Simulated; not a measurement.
# AlAs+ (quartet): one geometry, many settings

Aim: run AlAs+ (quartet) at one geometry under a spread of methods and options, and see what each costs and gives.

Method: the settings change from run to run; program: unnamed code, Gaussian basis.

6 further runs of the same task are left out: 2 for a known fault of the program, 2 that didn't finish, 2 set aside as unsound or not needed. Runs told in other sessions of the task aren't counted.

### Step 1. What is computed

The geometry is a PBE0/def2-TZVP stationary point (not a proven minimum) of the parent state, kept for this charge and spin. No spin-orbit coupling is included. The filled d shell of As may be among the frozen orbitals whatever the setting's name suggests.

2 atoms, charge 1, spin multiplicity 4.

Atoms are counted from 1 here; the program's logs count them from 0.

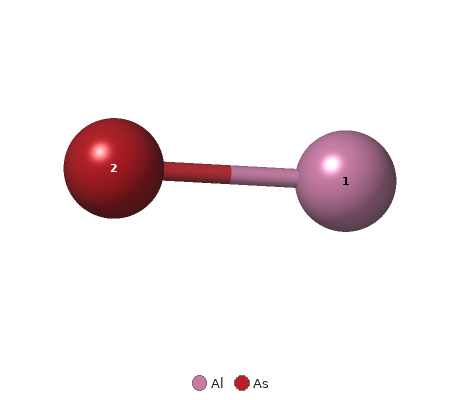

The geometry (aluminium pink, arsenic red); atoms are numbered from 1 in the order of the file.

As a file:

```xyz
2
AlAs
Al    0.0000    0.0000    0.0000
As    0.0000    0.0000    2.4912
```

### Step 2. NEVPT4(SD)(5,7)/6-31G

in.yaml

```yaml
crystal:
  periodic: [false, false, false]
  atoms:
    - {symbol: Al, position_ang: [0.000000, 0.000000, 0.000000]}
    - {symbol: As, position_ang: [0.000000, 0.000000, 2.491200]}
basis:
  gaussian: {orbitals: 6-31G}
total_charge: 1
magnetization: {spin_polarized: false, initial_magnetization: 3}
correlation: {method: fic_nevpt4_sd, electrons: outside_noble_gas, active_space: {window: {electrons: 5, orbitals: 7}}}
```

Started as:

```sh
> dft run in.yaml --threads 1 --pin off --events-out ev --progress --plain --max-ram 2393MiB
```

The log of the run:

```text
Functional definition: HF
  name "HF"
  cite "Fock, Z. Phys. 61, 126 (1930) doi:10.1007/BF01340294"
  parent pbe
  exchange = exact_x
  correlation = 0
388 factors; integrals over basis functions are off by at most 3.9e-4 eV
mean field evaluation 1: about -67360.8359 eV, gradient 9.9e0 eV
mean field evaluation 2: about -67360.8510 eV, gradient 9.9e0 eV
mean field evaluation 4: about -67361.4978 eV, gradient 9.7e-1 eV
mean field evaluation 8: about -67361.5229 eV, gradient 2.7e-1 eV
mean field evaluation 16: about -67361.5330 eV, gradient 1.2e-6 eV
mean field -67361.53298595 eV, -2475.4906779468 hartree, gradient 1.3e-6 eV, S^2 3.750000; 0 other end points of the search recorded, 0 dependent functions left out
reference -67361.53298595 eV, -2475.4906779468 hartree; 24, 21 occupied and 18, 21 virtual orbitals, 388 factors
state -67362.66367330 eV, -2475.5322299402 hartree
state -67362.66367330 eV, -2475.5322299402 hartree; corrected -67363.42890603 eV, -2475.5603517247 hartree
Total energy: -67363.42890603 eV, -2475.5603517247 hartree
```

Run time: 1.7 s. Hardware: 1 thread of Arm Neoverse V1, shared host.

From the report: 68 determinants; active occupations 1.90, 1.00, 1.00, 1.00, 0.04, 0.04, 0.03.

### Step 3. CCSDT on UHF/cc-pVDZ

in.yaml

```yaml
crystal:
  periodic: [false, false, false]
  atoms:
    - {symbol: Al, position_ang: [0.000000, 0.000000, 0.000000]}
    - {symbol: As, position_ang: [0.000000, 0.000000, 2.491200]}
basis:
  gaussian: {orbitals: cc-pVDZ}
total_charge: 1
magnetization: {spin_polarized: true, initial_magnetization: 3}
correlation: {method: ccsdt, electrons: valence}
scf: {omitted_lower_state_checks: [cluster_reference]}
```

Launched as before.

The log of the run, cut to the lines that bear on the results:

```text
Functional definition: HF
  name "HF"
  cite "Fock, Z. Phys. 61, 126 (1930) doi:10.1007/BF01340294"
  parent pbe
[...]
850 factors; integrals over basis functions are off by at most 1.5e-7 eV
[...]
mean field -67370.91301599 eV, -2475.8353876927 hartree, gradient 4.5e-6 eV, S^2 3.794803; 10 other end points of the search recorded, 0 dependent functions left out
14 core orbitals not correlated: weight in the atoms' cores, before any rotation towards them, 1.000 or more for the frozen orbitals, at most 0.000 for the correlated occupied ones
reference -67370.91301599 eV, -2475.8353876927 hartree; 10, 7 occupied and 21, 24 virtual orbitals, 850 factors
second order -2.82893492 eV of doubles, -0.00000000 eV of singles
cycle   1  -3.28634551 eV  change   -4.6e-1 eV  update   7.7e-2
[...]
cycle  15  -3.67286272 eV  change    1.6e-6 eV  update   1.5e-6
Total energy: -67374.58587872 eV, -2475.9703629083 hartree
Checks for a lower state left out: cluster_reference
```

Run time: 13 s. Hardware: 1 thread of Arm Neoverse V1, shared host.

From the report: ⟨S²⟩ of the determinant 3.795 (pure quartet: 3.75); correlation -3.6729 eV; T1 0.018; largest double amplitude 0.10.

### Step 4. MRCISD+Q(relaxed)(3,4)/STO-3G

in.yaml

```yaml
crystal:
  periodic: [false, false, false]
  atoms:
    - {symbol: Al, position_ang: [0.000000, 0.000000, 0.000000]}
    - {symbol: As, position_ang: [0.000000, 0.000000, 2.491200]}
basis:
  gaussian: {orbitals: STO-3G}
total_charge: 1
magnetization: {spin_polarized: false, initial_magnetization: 3}
correlation: {method: fic_mrcisd_q_relaxed, electrons: outside_noble_gas, active_space: {window: {electrons: 3, orbitals: 4}, states: [{multiplicity: 4, weights: [0.5, 1, 1]}]}}
accuracy: high
scf: {lower_state_search: light}
```

Same command.

The log of the run, cut to the lines that bear on the results:

```text
Functional definition: HF
  name "HF"
  cite "Fock, Z. Phys. 61, 126 (1930) doi:10.1007/BF01340294"
  parent pbe
[...]
362 factors; integrals over basis functions are off by at most 4.7e-9 eV
[...]
mean field -66617.66983257 eV, -2448.1542112686 hartree, gradient 7.3e-8 eV, S^2 3.750000; 0 other end points of the search recorded, 0 dependent functions left out
reference -66617.66983257 eV, -2448.1542112686 hartree; 24, 21 occupied and 3, 6 virtual orbitals, 362 factors
state -66616.52011406 eV, -2448.1119598927 hartree
state -66612.19274423 eV, -2447.9529319847 hartree
state -66610.79415892 eV, -2447.9015349224 hartree
contracted CI cycle   1: correlation 0.00000000 eV, 0.0000000000 hartree, residual 5.96e0 eV
contracted CI cycle   2: correlation -2.12319399 eV, -0.0780259400 hartree, residual 1.98e0 eV
[...]
contracted CI cycle  11: correlation -1.72356753 eV, -0.0633399385 hartree, residual 1.23e-3 eV
contracted CI cycle  12: correlation -1.72356764 eV, -0.0633399427 hartree, residual 7.63e-4 eV
contracted CI cycle  13: correlation -1.72356768 eV, -0.0633399441 hartree, residual 3.23e-4 eV
contracted CI cycle  14: correlation -1.72356769 eV, -0.0633399442 hartree, residual 1.39e-4 eV
contracted CI cycle  15: correlation -1.72356769 eV, -0.0633399443 hartree, residual 3.85e-5 eV
contracted CI cycle  16: correlation -1.72356769 eV, -0.0633399443 hartree, residual 1.12e-5 eV
contracted CI cycle  17: correlation -1.72356769 eV, -0.0633399443 hartree, residual 3.79e-6 eV
contracted CI cycle  18: correlation -1.72356769 eV, -0.0633399443 hartree, residual 1.33e-6 eV
contracted CI cycle  19: correlation -1.72356769 eV, -0.0633399443 hartree, residual 4.12e-7 eV
state -66610.79415892 eV, -2447.9015349224 hartree; corrected -66612.79879323 eV, -2447.9752038747 hartree
Total energy: -66615.15844207 eV, -2448.0619193698 hartree
```

It took 1.2 s on 1 thread of Arm Neoverse V1, shared host.

From the report: 2 determinants; active occupations (of the averaged states) 1.00, 0.80, 0.60, 0.60.

### Step 5. CASSCF(5,8)/def2-mTZVP

in.yaml

```yaml
crystal:
  periodic: [false, false, false]
  atoms:
    - {symbol: Al, position_ang: [0.000000, 0.000000, 0.000000]}
    - {symbol: As, position_ang: [0.000000, 0.000000, 2.491200]}
basis:
  gaussian: {orbitals: def2-mTZVP, fitting: {mean_field: def2-universal-jkfit}}
total_charge: 1
magnetization: {spin_polarized: false, initial_magnetization: 3}
hamiltonian: {pseudopotentials: {relativity: scalar}}
correlation: {active_space: {window: {electrons: 5, orbitals: 8}, states: [{multiplicity: 4, weights: [1, 0.5, 1]}, {multiplicity: 6, weights: [1]}], root: 1}}
```

Launched as before.

The log of the run:

```text
Functional definition: HF
  name "HF"
  cite "Fock, Z. Phys. 61, 126 (1930) doi:10.1007/BF01340294"
  parent pbe
  exchange = exact_x
  correlation = 0
394 factors; integrals over basis functions are off by at most 8.7e-2 eV
mean field evaluation 1: about -67911.1661 eV, gradient 1.1e1 eV
mean field evaluation 2: about -67911.5283 eV, gradient 9.0e0 eV
mean field evaluation 4: about -67911.8001 eV, gradient 3.2e-1 eV
mean field evaluation 8: about -67911.8087 eV, gradient 1.2e-6 eV
mean field -67911.80870181 eV, -2495.7129375144 hartree, gradient 1.2e-6 eV, S^2 3.750000; 0 other end points of the search recorded, 0 dependent functions left out
reference -67911.80870181 eV, -2495.7129375144 hartree; 24, 21 occupied and 34, 37 virtual orbitals, 394 factors
state -67912.85583026 eV, -2495.7514187751 hartree
state -67909.81451831 eV, -2495.6396526225 hartree
state -67909.76496599 eV, -2495.6378316083 hartree
state -67908.50586828 eV, -2495.5915606207 hartree
Total energy: -67909.81451831 eV, -2495.6396526225 hartree
Relativity: scalar
```

It took 19 s on 1 thread of Arm Neoverse V1, shared host.

From the report: 560 determinants; active occupations (of the averaged states) 1.49, 1.05, 1.02, 0.76, 0.42, 0.25, 0.01, 0.00.

### Step 6. CISD/cc-pVTZ

in.yaml

```yaml
crystal:
  periodic: [false, false, false]
  atoms:
    - {symbol: Al, position_ang: [0.000000, 0.000000, 0.000000]}
    - {symbol: As, position_ang: [0.000000, 0.000000, 2.491200]}
basis:
  gaussian: {orbitals: cc-pVTZ}
total_charge: 1
magnetization: {spin_polarized: false, initial_magnetization: 3}
correlation: {active_space: {ras: {orbitals: [2, 3, 53], electrons: 7, max_holes: 2, max_particles: 2}, fixed_orbitals: true}}
accuracy: high
scf: {lower_state_search: full}
output: {forces: true}
```

Same command.

The log of the run, cut to the lines that bear on the results:

```text
Functional definition: HF
  name "HF"
  cite "Fock, Z. Phys. 61, 126 (1930) doi:10.1007/BF01340294"
  parent pbe
[...]
1020 factors; integrals over basis functions are off by at most 4.8e-9 eV
[...]
mean field -67372.82972448 eV, -2475.9058254306 hartree, gradient 7.0e-8 eV, S^2 3.750000; 8 other end points of the search recorded, 0 dependent functions left out
reference -67372.82972448 eV, -2475.9058254306 hartree; 24, 21 occupied and 53, 56 virtual orbitals, 1020 factors
state -67376.59721845 eV, -2476.0442782802 hartree
[...]
Total energy: -67376.59721845 eV, -2476.0442782802 hartree
Atom 0 at     0.000000     0.000000     0.000000 Å, force     0.000000    -0.000000    -0.711125 eV/Å
Atom 1 at     0.000000     0.000000     2.491200 Å, force    -0.000000     0.000000     0.711125 eV/Å
Dipole moment:     0.000000     0.000000    -0.983485 e Å
```

Wall time 26 s (1 thread of Arm Neoverse V1, shared host); peak memory 0.49 GiB.

From the report: 40,578 determinants.

### Step 7. CCSDT on UHF/aug-cc-pVDZ

in.yaml

```yaml
crystal:
  periodic: [false, false, false]
  atoms:
    - {symbol: Al, position_ang: [0.000000, 0.000000, 0.000000]}
    - {symbol: As, position_ang: [0.000000, 0.000000, 2.491200]}
basis:
  gaussian: {orbitals: aug-cc-pVDZ}
total_charge: 1
magnetization: {spin_polarized: true, initial_magnetization: 3}
correlation: {method: ccsdt, electrons: outside_noble_gas}
```

Launched as before.

The log of the run, cut to the lines that bear on the results:

```text
Functional definition: HF
  name "HF"
  cite "Fock, Z. Phys. 61, 126 (1930) doi:10.1007/BF01340294"
  parent pbe
[...]
1090 factors; integrals over basis functions are off by at most 2.5e-7 eV
[...]
mean field -67370.98521349 eV, -2475.8380409020 hartree, gradient 1.1e-6 eV, S^2 3.795417; 4 other end points of the search recorded, 0 dependent functions left out
determinant -67370.98521349 eV, -2475.8380409020 hartree, with singles and doubles -67374.18365450 eV, -2475.9555814410 hartree
determinant -67367.19208767 eV, -2475.6986460992 hartree, with singles and doubles -67369.98974296 eV, -2475.8014580348 hartree
19 core orbitals not correlated: weight in the atoms' cores, before any rotation towards them, 1.000 or more for the frozen orbitals, at most 0.000 for the correlated occupied ones
reference -67370.98521349 eV, -2475.8380409020 hartree; 5, 2 occupied and 39, 42 virtual orbitals, 1090 factors
second order -2.45927489 eV of doubles, -0.00000000 eV of singles
cycle   1  -2.94692863 eV  change   -4.9e-1 eV  update   7.8e-2
[...]
cycle  16  -3.32480059 eV  change    2.7e-7 eV  update   5.3e-7
Total energy: -67374.31001408 eV, -2475.9602250699 hartree
```

Wall time 15 s (1 thread of Arm Neoverse V1, shared host); peak memory 0.25 GiB.

From the report: ⟨S²⟩ of the determinant 3.795 (pure quartet: 3.75); correlation -3.3248 eV; T1 0.028; largest double amplitude 0.07.

### Step 8. All runs side by side

Where basis and cores are those of an earlier UCCSDT(Q)/cc-pVTZ run (-67376.9521 eV), and the records show the same count of frozen orbitals and kind of state, the miss against it is given; a blank cell means that this couldn't be shown.

```csv
level,correlated,functions,energy (eV),from UCCSDT(Q) (meV),time
"NEVPT4(SD)(5,7)/6-31G",outside noble gas,42,-67363.4289,,1.7 s
CCSDT on UHF/cc-pVDZ,valence,45,-67374.5859,,13 s
"MRCISD+Q(relaxed)(3,4)/STO-3G (mean of several states)",outside noble gas,27,-66615.1584,,1.2 s
"CASSCF(5,8)/def2-mTZVP (excited root 1 of an average, relativity set)",,58,-67909.8145,,19 s
CISD/cc-pVTZ,outside noble gas,77,-67376.5972,354.9,26 s
CCSDT on UHF/aug-cc-pVDZ,outside noble gas,63,-67374.3100,,15 s
```

### Step 9. Summary of results

| quantity | value |
| --- | --- |
| runs | 6 |
| quickest | MRCISD+Q(relaxed)(3,4)/STO-3G (mean of several states), 1.2 s |
| slowest | CISD/cc-pVTZ, 26 s |

What this shows: Total energies in different bases, with other cores or another treatment of relativity can't be set against each other. «valence» and «outside noble gas» are the program's key words; the logs give how many orbitals each freezes, and for Ga to Kr the 3d shell needn't follow the word's plain sense. CISD/cc-pVTZ took 22 times as long as MRCISD+Q(relaxed)(3,4)/STO-3G (mean of several states); the jobs differ in more than the method.
